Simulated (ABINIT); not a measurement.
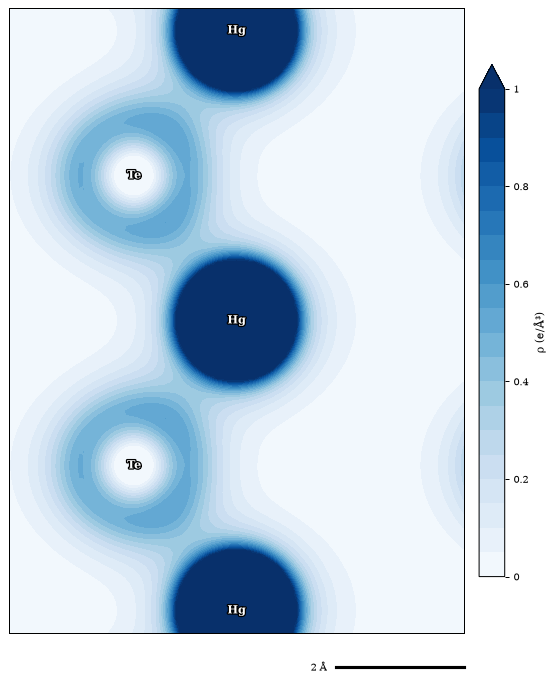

Figure. HgTe. Valence charge density (pseudo) on the (110) plane of the conventional cell.

Space group F-43m; computed pressure about 5 GPa in this cell.

All numbers below come from ABINIT 10.8.3, ABINIT Kohn-Sham DFT of a periodic cell, PBE, JTH PAW PBE v2.0.

Input

```
# Pseudopotentials
pp_dirpath "./"
pseudos "Hg.GGA_PBE-JTH.xml, Te.GGA_PBE-JTH.xml"

# Structure
acell 3*1.0 Angstrom
rprim
     0.0000000000     3.2145000000     3.2145000000
     3.2145000000     0.0000000000     3.2145000000
     3.2145000000     3.2145000000     0.0000000000
ntypat 2
znucl 80 52
natom 2
typat 1 2
xred
     0.0000000000     0.0000000000     0.0000000000
     0.7500000000     0.7500000000     0.7500000000

# Plane-wave basis
ecut 20.0
pawecutdg 40.0

# k points
kptopt 1
ngkpt 4 4 4
nshiftk 1
shiftk 0.0 0.0 0.0

# Exchange and correlation
ixc 11

# Bands and occupations
nband 13
occopt 3
tsmear 0.05 eV

# SCF cycle
nstep 100
tolvrs 1.0e-9

# Output
iomode 3
prtwf 0
prteig 0
prtebands 0
enunit 2
prtden 1
prtvha 1
prtvclmb 1
prtpot 1
```

Launched as:

```sh
abinit run.abi > log 2>&1
```

Below, planes, directions and counts refer to the conventional cell (a = 6.43 Å, b = 6.43 Å, c = 6.43 Å, α = 90.00°, β = 90.00°, γ = 90.00°).

Q: Interpret the plot.

A: The section cuts through Hg and Te sites. Hg–Te (2.78 Å): ρ is about 0.38 e/Å³ halfway. Between the atoms the lowest density in this plane is 0.007 e/Å³.

Run time: the PBE single point behind this (2 atoms in its input) took 14 s (wall time) on one thread of Arm Neoverse V1. The host was shared with other jobs.
